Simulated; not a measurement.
# C2H6SSi: a spread of methods and bases, part 2 of 2

Gaussian basis; the settings change from run to run. The steps go on from the part before.

### Step 9. r2SCAN/6-31G*

Set apart from the defaults: atoms shaken by 0.03 Å.

File in.yaml:

```yaml
crystal:
  periodic: [false, false, false]
  atoms:
    - {symbol: C, position_ang: [-1.143980, 0.393340, -0.738287]}
    - {symbol: Si, position_ang: [0.028278, -0.938844, -0.045133]}
    - {symbol: C, position_ang: [1.091412, 0.444754, 0.756031]}
    - {symbol: S, position_ang: [0.154906, 1.593568, -0.358543]}
    - {symbol: H, position_ang: [-1.368833, 0.336191, -1.766224]}
    - {symbol: H, position_ang: [-1.970340, 0.605971, -0.038483]}
    - {symbol: H, position_ang: [0.779833, -1.642268, -1.116938]}
    - {symbol: H, position_ang: [-0.527572, -1.927571, 0.919234]}
    - {symbol: H, position_ang: [2.203471, 0.404476, 0.556000]}
    - {symbol: H, position_ang: [0.985656, 0.665117, 1.802003]}
basis:
  gaussian: {orbitals: "6-31G*"}
hamiltonian: {xc: {name: r2SCAN}}
output: {forces: true}
```

Started as:

```sh
dft run in.yaml --threads 2 --pin off --events-out ev --progress --plain --max-ram 4352MiB
```

Log (excerpt; [...] marks lines left out):

```text
Functional definition: r2SCAN
  name "r2SCAN"
  cite "Furness, Kaplan, Ning, Perdew & Sun, J. Phys. Chem. Lett. 11, 8208 (2020) doi:10.1021/acs.jpclett.0c02405"
  cite "Furness, Kaplan, Ning, Perdew & Sun, J. Phys. Chem. Lett. 11, 9248 (2020) doi:10.1021/acs.jpclett.0c03077"
  parent r2scan
[...]
1014 factors; their error is unknown
[...]
mean field -20880.36597842 eV, -767.3392964867 hartree, gradient 9.9e-6 eV, S^2 0.000000; 0 other end points of the search recorded, 0 dependent functions left out
[...]
reference -20880.36598723 eV, -767.3392968104 hartree; 24, 24 occupied and 56, 56 virtual orbitals, 1014 factors
Total energy: -20880.36598723 eV, -767.3392968104 hartree
Atom 0 at    -1.143980     0.393340    -0.738287 Å, force     0.492519    -0.627784     2.447111 eV/Å
Atom 1 at     0.028278    -0.938844    -0.045133 Å, force     0.263315     0.067993     0.430784 eV/Å
Atom 2 at     1.091412     0.444754     0.756031 Å, force     0.753996    -0.710643    -1.248501 eV/Å
Atom 3 at     0.154906     1.593568    -0.358543 Å, force     1.060265     1.372050    -0.040956 eV/Å
Atom 4 at    -1.368833     0.336191    -1.766224 Å, force    -0.641940     0.056360    -1.285331 eV/Å
Atom 5 at    -1.970340     0.605971    -0.038483 Å, force    -0.275375    -0.267825    -0.764668 eV/Å
Atom 6 at     0.779833    -1.642268    -1.116938 Å, force    -0.013175    -0.017342    -0.041230 eV/Å
Atom 7 at    -0.527572    -1.927571     0.919234 Å, force    -0.118760    -0.169472    -0.047052 eV/Å
Atom 8 at     2.203471     0.404476     0.556000 Å, force    -1.088833     0.111437    -0.134653 eV/Å
Atom 9 at     0.985656     0.665117     1.802003 Å, force    -0.432011     0.185226     0.684496 eV/Å
Dipole moment:    -0.078708    -0.305367     0.095285 e Å
```

It took 1.1 s on 2 threads of AMD EPYC 9R45, shared host.

Largest force 2.574 eV/Å, dipole 1.58 D.

### Step 10. revPBE0/STO-3G

Set apart from the defaults: a point charge of 2.00 e beside it, D3(BJ) with three-body dispersion, the search for lower states set to light.

File in.yaml:

```yaml
crystal:
  periodic: [false, false, false]
  atoms:
    - {symbol: C, position_ang: [-1.119831, 0.378915, -0.678066]}
    - {symbol: Si, position_ang: [0.037481, -0.936555, 0.005350]}
    - {symbol: C, position_ang: [1.080422, 0.455401, 0.720628]}
    - {symbol: S, position_ang: [0.202012, 1.616478, -0.393078]}
    - {symbol: H, position_ang: [-1.391391, 0.304034, -1.730270]}
    - {symbol: H, position_ang: [-2.008383, 0.597293, -0.083956]}
    - {symbol: H, position_ang: [0.753182, -1.653582, -1.081277]}
    - {symbol: H, position_ang: [-0.529389, -1.939338, 0.951903]}
    - {symbol: H, position_ang: [2.150972, 0.427181, 0.521602]}
    - {symbol: H, position_ang: [0.908126, 0.698673, 1.770063]}
basis:
  gaussian: {orbitals: STO-3G, point_charges: [{charge: 2.00, position_ang: [7.108, -0.257, -0.616]}]}
hamiltonian: {xc: {name: revPBE0}, dispersion: d3bjatm}
scf: {lower_state_search: light}
```

The command is unchanged.

Log:

```text
Functional definition: revPBE0
  name "revPBE0"
  cite "Zhang & Yang, Phys. Rev. Lett. 80, 890 (1998) doi:10.1103/PhysRevLett.80.890"
  cite "Adamo & Barone, J. Chem. Phys. 110, 6158 (1999) doi:10.1063/1.478522"
  cite "Perdew, Burke & Ernzerhof, Phys. Rev. Lett. 77, 3865 (1996) doi:10.1103/PhysRevLett.77.3865"
  parameter a = 0.25
  parameter kappa = 1.245
  parameter beta = 0.06672455060314922
  exchange = (1 - a)*pbe_x(kappa = kappa, mu = beta*pi^2/3) + a*exact_x
  correlation = pbe_c(beta = beta)
421 factors; integrals over basis functions are off by at most 3.2e-5 eV
mean field evaluation 1: about -20644.5756 eV, gradient 1.4e1 eV
mean field evaluation 2: about -20645.0408 eV, gradient 7.9e0 eV
mean field evaluation 4: about -20645.2624 eV, gradient 4.7e-1 eV
mean field evaluation 8: about -20645.2293 eV, gradient 1.0e-2 eV
mean field -20645.22925944 eV, -758.6981814456 hartree, gradient 2.1e-5 eV, S^2 0.000000; 0 other end points of the search recorded, 0 dependent functions left out
reference -20645.22927979 eV, -758.6981821934 hartree; 24, 24 occupied and 10, 10 virtual orbitals, 421 factors
Total energy: -20645.77794143 eV, -758.7183451368 hartree
```

Wall time 0.25 s (2 threads of AMD EPYC 9R45, shared host).

### Step 11. All runs side by side

```
              level  charge  multiplicity               geometry  functions  energy (eV)    time
         PBE0/6-31G       0             1   shaken, point charge         56   -20856.363   0.3 s
      HSE06/cc-pVDZ       0             3                relaxed         94   -20869.708   1.7 s
  wB97X/aug-cc-pVDZ      -1             2                relaxed        154   -20883.099    67 s
r2SCANh/aug-cc-pVDZ      -1             2                 shaken        154   -20880.586    25 s
 B2PLYP/aug-cc-pVTZ       0             1                relaxed        330   -20877.346    19 s
      wB97M-V/6-31G       0             1                 shaken         56   -20920.207   1.9 s
      BHLYP/cc-pVTZ       0             1                relaxed        212   -20884.937   1.4 s
      r2SCAN/6-31G*       0             1                 shaken         80   -20880.366   1.1 s
     revPBE0/STO-3G       0             1  relaxed, point charge         34   -20645.778  0.25 s
```

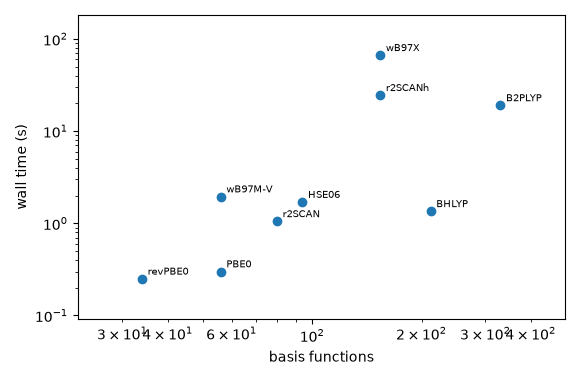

Wall time against the number of basis functions (shared host).

### Step 12. Results

This closing draws on all 2 parts.

| quantity | value |
| --- | --- |
| runs | 9 |
| quickest | revPBE0/STO-3G, 0.25 s |
| slowest | wB97X/aug-cc-pVDZ, 67 s |
| spread of total energies, same state and geometry | 7.6 eV |
| dipole, same state and geometry | 1.37 to 1.43 D |

wB97X/aug-cc-pVDZ took 266 times as long as revPBE0/STO-3G. The jobs differ in tasks and options as well as level. Total energies at one charge and spin differ by 8 eV between levels, so only differences within one level mean anything. At the PBE0-D4/def2-TZVP geometry and in the same state, runs without warnings or point charges leave forces up to 0.66 eV/Å (B2PLYP/aug-cc-pVTZ), against 2.6 eV/Å where the atoms were moved.
